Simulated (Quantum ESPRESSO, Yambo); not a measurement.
# A GW run on CdSe (F-43m) in Yambo, with inputs changed

Aim: change inputs of a GW run on CdSe (F-43m) and see what moves.

Program: Yambo 5.3.0. Level of theory: PBE and many-body steps on it, plane waves. Results are calculated unless marked as measured.

### 1. Set-up

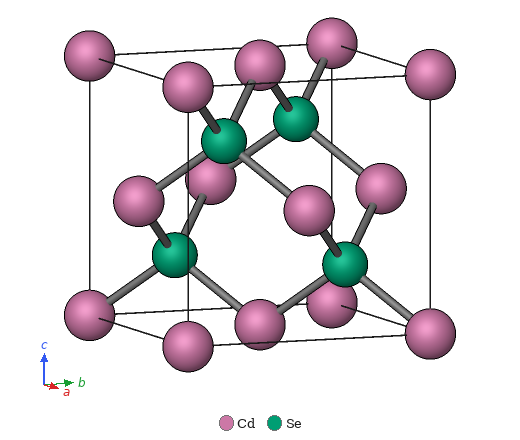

The starting structure, seen slightly off an axis (cadmium pink, selenium teal). This picture shows the conventional cell, with its axes. Bonds to atoms that aren't drawn are left out. Some periodic images of atoms are drawn too.

Coordinates:

```xyz
2
Lattice="0.0000 3.0250 3.0250 3.0250 0.0000 3.0250 3.0250 3.0250 0.0000" Properties=species:S:1:pos:R:3 pbc="T T T"
Cd    0.0000    0.0000    0.0000
Se    4.5375    4.5375    4.5375
```

The lattice is a measured one from papers, the positions are the Materials Project's; both are kept fixed.

### 2. Base

This step: Yambo 5.3.0; G0W0 on PBE, plane waves, norm-conserving pseudopotentials.

G0W0 replaces the xc potential by the self-energy, built once from these orbitals. Only a window of levels is corrected, while the sums run over the empty bands that the input names.

Input file gw2.in:

```
HF_and_locXC
gw0
dyson
ppa
em1d
rim_cut
RandQpts= 1000000
RandGvec= 1 RL
EXXRLvcs= 104 Ry
VXCRLvcs= 416 Ry
Chimod= "HARTREE"
% BndsRnXp
 1 | 167 |
%
NGsBlkXp= 15.5 Ry
% LongDrXp
 1 | 1 | 1 |
%
% GbndRnge
 1 | 167 |
%
DysSolver= "n"
ExtendOut
PPAPntXp= 27.21138 eV
% QPkrange
 1 | 1 | 21 | 24 |
%
```

The run is started by

```bash
$ OMP_NUM_THREADS=1 mpirun -n 4 yambo -F gw2.in -J gw2 -C gw2 > gw2.log
```

The log of the run:

```text
 Yambo, version 5.3.0

 [02] CORE Variables Setup
 =========================

  [... cell, symmetries and grids as in the set-up ...]

  [02.05] Energies & Occupations
  ==============================

  [X] === General ===
  [X] Electronic Temperature                        :  0.000000  0.000000 [eV K]
  [X] Bosonic    Temperature                        :  0.000000  0.000000 [eV K]
  [X] Finite Temperature mode                       : no
  [X] El. density                                   :  0.79478E+24 [cm-3]
  [X] Fermi Level                                   :  8.337628 [eV]

  [X] === Gaps and Widths ===
  [X] Conduction Band Min                           :  0.642755 [eV]
  [X] Valence Band Max                              :  0.000000 [eV]
  [X] Filled Bands                                  :  22
  [X] Empty Bands                                   :    23   377
  [X] Direct Gap                                    :  0.642755 [eV]
  [X] Direct Gap localized at k                     :  1
  [X] Indirect Gap                                  :  0.642755 [eV]
  [X] Indirect Gap between kpts                     :  1  1
  [X] Last valence band width                       :  2.274404 [eV]
  [X] 1st conduction band width                     :  4.462916 [eV]

 [03] Transferred momenta grid and indexing
 ==========================================

 IBZ Q-points                                      :   8
 BZ  Q-points                                      :   64

 K/Q-points units:
 rlu = crystal or reduced units; cc = cartesian coordinates; iku = interal k-units

 Q [1]          [rlu]:  0.000000  0.000000  0.000000
 Q [2]          [rlu]: -0.89146E-17 -0.89146E-17  0.25000
 Q [3]          [rlu]:  0.17829E-16  0.17829E-16 -0.50000
 Q [4]          [rlu]:  0.77583E-17  0.25000      0.25000
 Q [5]          [rlu]:  0.88264E-17  0.25000      0.50000
 Q [6]          [rlu]:  0.17829E-16  0.25000     -0.25000
 Q [7]          [rlu]: -0.15517E-16 -0.50000     -0.50000
 Q [8]          [rlu]:  0.250000 -0.500000 -0.250000

 [04] Coloumb potential Random Integration (RIM)
 ===============================================

  [04.01] RIM initialization
  ==========================

  * Diagonal components only detected *

  8 x (sBL volume)        :  0.082994 [a.u.]
  sBZ random points       :  1000000
  Points outside the sBZ  :   7999624
  RL volume               :  0.663952 [a.u.]
  Integrated volume       :  0.663983 [a.u.]

  [04.02] RIM integrals
  =====================

  Gamma point sphere radius             :  0.079122 [a.u.]
  Points outside the sphere             :   799635
  [Int_sBZ(q=0) 1/q^2]*(Vol_sBZ)^(-1/3) =:  7.763403
                                 should be <:  7.795600

  Summary of Coulomb integrals for non-metallic bands |Q|[au] RIM/Bare

  Q [1] 0.100000E-4 0.995870 * Q [2] 0.237972 1.064105
  Q [4] 0.274787 1.063960 * Q [6] 0.388607 1.026025
  Q [5] 0.455682 1.019091 * Q [3] 0.475944 1.016476
  Q [7] 0.549573 1.013019 * Q [8] 0.614442 1.009952

 [05] Dipoles
 ============

  [05.01] Setup: observables and procedures
  =========================================

 [06] Dynamic Dielectric Matrix (PPA)
 ====================================

 [WR./gw2//ndb.pp]---------------------------------------------------------------
  Brillouin Zone Q/K grids (IBZ/BZ)                :    8   64    8   64
  RL vectors                                       :   7799 [WF]
  Coulomb cutoff potential                         : none
  Electronic Temperature                           :  0.000000 [K]
  Bosonic    Temperature                           :  0.000000 [K]
  PPA    diel. fun.  energies                      : Perdew, Burke & Ernzerhof(X)+Perdew, Burke & Ernzerhof(C)
  wavefunctions                                    : Perdew, Burke & Ernzerhof(X)+Perdew, Burke & Ernzerhof(C)
  Global Gauge                                     : length
  X matrix size                                    :   459
  X band range                                     :    1  167
  X e/h energy range                               : -1.000000 -1.000000 [eV]
  X Time ordering                                  : R
  X Hxc Kernel                                     : HARTREE
  X Drude frequency                                :  0.000000  0.000000
  X poles                                          :  100.0000 [o/o]
  RL vectors in the sum                            :   7799
  [r,Vnl] included                                 : yes
  Field direction                                  :  0.577350E-5  0.577350E-5  0.577350E-5
  BZ energy Double Grid                            : no
  BZ energy DbGd points                            : 0
  BZ Q point size factor                           : -1.000000
  X Optical Averaged directions                    : none

 [07] Local Exchange-Correlation + Non-Local Fock
 ================================================

 [VXC] Plane waves :   53497
 [EXS] Plane waves :   6855

 QP @ state[ 1 ] K range:  1  1
 QP @ state[ 1 ] b range:  21  24

 [xc] Functional : Perdew, Burke & Ernzerhof(X)+Perdew, Burke & Ernzerhof(C)
 [xc] LIBXC used to calculate xc functional
  PP Number of Atomic Species                      :  2
  NLCC RL compoments                               :   53497
  PP Number of Atomic Species                      :  2
  NLCC RL compoments                               :   53497

 [xc] E_xc :  -40.58500 [Ha]
      E_xc :  -81.17000 [Ry]

  Local XC kind (lXC) : Perdew, Burke & Ernzerhof(X)+Perdew, Burke & Ernzerhof(C)
  Non-Local XC kind (nlXC) : Hartree-Fock

  Corrections @ K [1] :  [eV]
 <21|nlXC|21> = -18.56249  0.63260E-17 <21|lXC|21> = -16.08531  0.000000
 <22|nlXC|22> = -18.56249 -0.13829E-16 <22|lXC|22> = -16.08531  0.000000
 <23|nlXC|23> = -8.137804  0.35671E-17 <23|lXC|23> = -11.74024  0.000000
 <24|nlXC|24> = -5.919469 -0.17642E-18 <24|lXC|24> = -10.49393  0.000000

 [08] Dyson equation: Newton solver
 ==================================

  [08.01] G0W0 (W PPA)
  ====================

  [  GW  ] Bands range     :    1  167
  [GW/PPA] G damping       :  0.100000 [eV]

  QP @ state[ 1 ] K range:  1  1
  QP @ state[ 1 ] b range:  21  24

   Sc/G bands                                       :    1  167
   Sc/G damping                                     :  0.100000 ev
   Sc bands terminator                              : no
   Sx RL components                                 :   6855

   QP @ state[ 1 ] K range                          :  1  1
   QP @ state[ 1 ] b range                          :  21  24
   GF energies kind                                 : Perdew, Burke & Ernzerhof(X)+Perdew, Burke & Ernzerhof(C)
   GF WF`s kind                                     : Perdew, Burke & Ernzerhof(X)+Perdew, Burke & Ernzerhof(C)
   Xs energies kind                                 : Perdew, Burke & Ernzerhof(X)+Perdew, Burke & Ernzerhof(C)
   Xs WF`s kind                                     : Perdew, Burke & Ernzerhof(X)+Perdew, Burke & Ernzerhof(C)

 [11] Game Over & Game summary
```

Elapsed: 7.9 min, on 4 MPI ranks of Intel Xeon 6975P-C (Granite Rapids), shared host; peak memory 2.4 GiB.

Numbers from this step:

```
G0W0 gap on the points computed              : 1.306 eV
starting gap on the mesh                     : 0.6428 eV
k of the valence top                         : 0, 0, 0
k of the conduction bottom                   : 0, 0, 0
least direct G0W0 gap on the computed points : 1.306 eV
Z at the valence top                         : 0.7938
Z at the conduction bottom                   : 0.8145
```

The gap on the mesh goes from 0.64 eV to 1.31 eV, a correction of +0.66 eV.

### 3. Exchange cutoff

Input file gw7.in:

```
HF_and_locXC
gw0
dyson
ppa
em1d
rim_cut
RandQpts= 1000000
RandGvec= 1 RL
EXXRLvcs= 208 Ry
VXCRLvcs= 416 Ry
Chimod= "HARTREE"
% BndsRnXp
 1 | 167 |
%
NGsBlkXp= 15.5 Ry
% LongDrXp
 1 | 1 | 1 |
%
% GbndRnge
 1 | 167 |
%
DysSolver= "n"
ExtendOut
PPAPntXp= 27.21138 eV
% QPkrange
 1 | 1 | 21 | 24 |
%
```

The run is started by

```bash
$ OMP_NUM_THREADS=1 mpirun -n 4 yambo -F gw7.in -J gw7,gw2_W -C gw7 > gw7.log
```

The log of the run:

```text
 Yambo, version 5.3.0

 [02] CORE Variables Setup
 =========================

  [... cell, symmetries and grids as in the set-up ...]

  [02.05] Energies & Occupations
  ==============================

  [X] === General ===
  [X] Electronic Temperature                        :  0.000000  0.000000 [eV K]
  [X] Bosonic    Temperature                        :  0.000000  0.000000 [eV K]
  [X] Finite Temperature mode                       : no
  [X] El. density                                   :  0.79478E+24 [cm-3]
  [X] Fermi Level                                   :  8.337628 [eV]

  [X] === Gaps and Widths ===
  [X] Conduction Band Min                           :  0.642755 [eV]
  [X] Valence Band Max                              :  0.000000 [eV]
  [X] Filled Bands                                  :  22
  [X] Empty Bands                                   :    23   377
  [X] Direct Gap                                    :  0.642755 [eV]
  [X] Direct Gap localized at k                     :  1
  [X] Indirect Gap                                  :  0.642755 [eV]
  [X] Indirect Gap between kpts                     :  1  1
  [X] Last valence band width                       :  2.274404 [eV]
  [X] 1st conduction band width                     :  4.462916 [eV]

 [03] Transferred momenta grid and indexing
 ==========================================

 IBZ Q-points                                      :   8
 BZ  Q-points                                      :   64

 K/Q-points units:
 rlu = crystal or reduced units; cc = cartesian coordinates; iku = interal k-units

 Q [1]          [rlu]:  0.000000  0.000000  0.000000
 Q [2]          [rlu]: -0.89146E-17 -0.89146E-17  0.25000
 Q [3]          [rlu]:  0.17829E-16  0.17829E-16 -0.50000
[...]
Q [7]          [rlu]: -0.15517E-16 -0.50000     -0.50000
 Q [8]          [rlu]:  0.250000 -0.500000 -0.250000

 [04] Coloumb potential Random Integration (RIM)
 ===============================================

 Summary of Coulomb integrals for non-metallic bands |Q|[au] RIM/Bare

 Q [1] 0.100000E-4 0.995870 * Q [2] 0.237972 1.064105
 Q [4] 0.274787 1.063960 * Q [6] 0.388607 1.026025
 Q [5] 0.455682 1.019091 * Q [3] 0.475944 1.016476
 Q [7] 0.549573 1.013019 * Q [8] 0.614442 1.009952

 [05] Dipoles
 ============

  [05.01] Setup: observables and procedures
  =========================================

 [06] Dynamic Dielectric Matrix (PPA)
 ====================================

   Sc/G bands                                       :    1  167
   Sc/G damping                                     :  0.100000 ev
   Sc bands terminator                              : no
   Sx RL components                                 :  19027

   QP @ state[ 1 ] K range                          :  1  1
   QP @ state[ 1 ] b range                          :  21  24
   GF energies kind                                 : Perdew, Burke & Ernzerhof(X)+Perdew, Burke & Ernzerhof(C)
   GF WF`s kind                                     : Perdew, Burke & Ernzerhof(X)+Perdew, Burke & Ernzerhof(C)
   Xs energies kind                                 : Perdew, Burke & Ernzerhof(X)+Perdew, Burke & Ernzerhof(C)
   Xs WF`s kind                                     : Perdew, Burke & Ernzerhof(X)+Perdew, Burke & Ernzerhof(C)

 [11] Game Over & Game summary
```

Elapsed: 96 s, on 4 MPI ranks; peak memory 2.4 GiB.

This step gave:

| Item | Value |
| --- | --- |
| G0W0 gap on the points computed | 1.321 eV |
| starting gap on the mesh | 0.6428 eV |
| k of the valence top | 0, 0, 0 |
| k of the conduction bottom | 0, 0, 0 |
| least direct G0W0 gap on the computed points | 1.321 eV |
| Z at the valence top | 0.7938 |
| Z at the conduction bottom | 0.8145 |

### 4. Cutoff typed in the wrong unit

Input file gw8.in:

```
HF_and_locXC
gw0
dyson
ppa
em1d
rim_cut
RandQpts= 1000000
RandGvec= 1 RL
EXXRLvcs= 104 Ry
VXCRLvcs= 416 Ry
Chimod= "HARTREE"
% BndsRnXp
 1 | 167 |
%
NGsBlkXp= 15.5 mRy
% LongDrXp
 1 | 1 | 1 |
%
% GbndRnge
 1 | 167 |
%
DysSolver= "n"
ExtendOut
PPAPntXp= 27.21138 eV
% QPkrange
 1 | 1 | 21 | 24 |
%
```

The run is started by

```bash
$ OMP_NUM_THREADS=1 mpirun -n 4 yambo -F gw8.in -J gw8 -C gw8 > gw8.log
```

The log of the run:

```text
 Yambo, version 5.3.0

 [02] CORE Variables Setup
 =========================

  [... cell, symmetries and grids as in the set-up ...]

  [02.05] Energies & Occupations
  ==============================

  [X] === General ===
  [X] Electronic Temperature                        :  0.000000  0.000000 [eV K]
  [X] Bosonic    Temperature                        :  0.000000  0.000000 [eV K]
  [X] Finite Temperature mode                       : no
  [X] El. density                                   :  0.79478E+24 [cm-3]
  [X] Fermi Level                                   :  8.337628 [eV]

  [X] === Gaps and Widths ===
  [X] Conduction Band Min                           :  0.642755 [eV]
  [X] Valence Band Max                              :  0.000000 [eV]
  [X] Filled Bands                                  :  22
  [X] Empty Bands                                   :    23   377
  [X] Direct Gap                                    :  0.642755 [eV]
  [X] Direct Gap localized at k                     :  1
  [X] Indirect Gap                                  :  0.642755 [eV]
  [X] Indirect Gap between kpts                     :  1  1
  [X] Last valence band width                       :  2.274404 [eV]
  [X] 1st conduction band width                     :  4.462916 [eV]

 [03] Transferred momenta grid and indexing
 ==========================================

 IBZ Q-points                                      :   8
 BZ  Q-points                                      :   64

 K/Q-points units:
 rlu = crystal or reduced units; cc = cartesian coordinates; iku = interal k-units

 Q [1]          [rlu]:  0.000000  0.000000  0.000000
 Q [2]          [rlu]: -0.89146E-17 -0.89146E-17  0.25000
 Q [3]          [rlu]:  0.17829E-16  0.17829E-16 -0.50000
[...]
================================================

 [VXC] Plane waves :   53497
 [EXS] Plane waves :   6855

 QP @ state[ 1 ] K range:  1  1
 QP @ state[ 1 ] b range:  21  24

 [xc] Functional : Perdew, Burke & Ernzerhof(X)+Perdew, Burke & Ernzerhof(C)
 [xc] LIBXC used to calculate xc functional
  PP Number of Atomic Species                      :  2
  NLCC RL compoments                               :   53497
  PP Number of Atomic Species                      :  2
  NLCC RL compoments                               :   53497

 [xc] E_xc :  -40.58500 [Ha]
      E_xc :  -81.17000 [Ry]

  Local XC kind (lXC) : Perdew, Burke & Ernzerhof(X)+Perdew, Burke & Ernzerhof(C)
  Non-Local XC kind (nlXC) : Hartree-Fock

  Corrections @ K [1] :  [eV]
 <21|nlXC|21> = -18.56249  0.63260E-17 <21|lXC|21> = -16.08531  0.000000
 <22|nlXC|22> = -18.56249 -0.13829E-16 <22|lXC|22> = -16.08531  0.000000
 <23|nlXC|23> = -8.137804  0.35671E-17 <23|lXC|23> = -11.74024  0.000000
 <24|nlXC|24> = -5.919469 -0.17642E-18 <24|lXC|24> = -10.49393  0.000000

 [08] Dyson equation: Newton solver
 ==================================

  [08.01] G0W0 (W PPA)
  ====================

  [  GW  ] Bands range     :    1  167
  [GW/PPA] G damping       :  0.100000 [eV]

  QP @ state[ 1 ] K range:  1  1
  QP @ state[ 1 ] b range:  21  24

   Sc/G bands                                       :    1  167
   Sc/G damping                                     :  0.100000 ev
   Sc bands terminator                              : no
   Sx RL components                                 :   6855

   QP @ state[ 1 ] K range                          :  1  1
   QP @ state[ 1 ] b range                          :  21  24
   GF energies kind                                 : Perdew, Burke & Ernzerhof(X)+Perdew, Burke & Ernzerhof(C)
   GF WF`s kind                                     : Perdew, Burke & Ernzerhof(X)+Perdew, Burke & Ernzerhof(C)
   Xs energies kind                                 : Perdew, Burke & Ernzerhof(X)+Perdew, Burke & Ernzerhof(C)
   Xs WF`s kind                                     : Perdew, Burke & Ernzerhof(X)+Perdew, Burke & Ernzerhof(C)

 [11] Game Over & Game summary
```

The job ended after 2.4 min (4 MPI ranks; peak memory 2.4 GiB).

The run ended normally, though the input holds a fault or crude settings.

The fault put into this input: cutoff typed in the wrong unit. It printed a gap of 1.36 eV, an artefact of the input.

### 5. The runs together

Times are wall times on 4 MPI ranks of Intel Xeon 6975P-C (Granite Rapids), shared host, good to a factor of about two.

```tsv
run	mesh	bands	screening cutoff (eV)	DFT gap (eV)	gap on the mesh (eV)	direct (eV)	time
base	4×4×4	167	210.9	0.643	1.306	1.306	7.9 min
exchange cutoff	4×4×4	167	210.9	0.643	1.321	1.321	96 s
```

### 6. Summary of results

| Quantity | Value |
| --- | --- |
| base | 1.306 eV |
| exchange cutoff | 1.321 eV |
| known limits | not at the basis limit; no spin-orbit coupling; coarse k mesh |

Exchange cutoff: +0.014 eV against base (keys changed: EXXRLvcs). Bands and cutoff are finite, so the gap is not at the basis limit. The miss can reach some tenths of an eV and take either sign; the mesh is an error of its own. In the G0W0 runs levels were corrected at 1 k point alone, so a gap called «on the mesh» is the least over those, and an edge elsewhere would be missed. The 4×4×4 mesh is coarse for this cell, which bears on the long-range parts of exchange and screening. The many-body steps are scalar-relativistic: spin-orbit coupling is not in them.

[Paths, hosts, dates, memory and timing lines, banners, echoed tables and standing remarks are left out of the program output.]

[Logs are printed without paths, hosts, clocks, repeated set-up lines and the standing remarks that a program may print on its own settings, such as how far it seeks lower states.]

[Runs of the session that timed out or met a known fault of the program may be left out.]

[Hosts, paths, dates, database ids (printed as entryN), source tags and the programs' standing remarks are cut or masked in the printed files.]

[This study's Quantum ESPRESSO runs used version 7.5.]
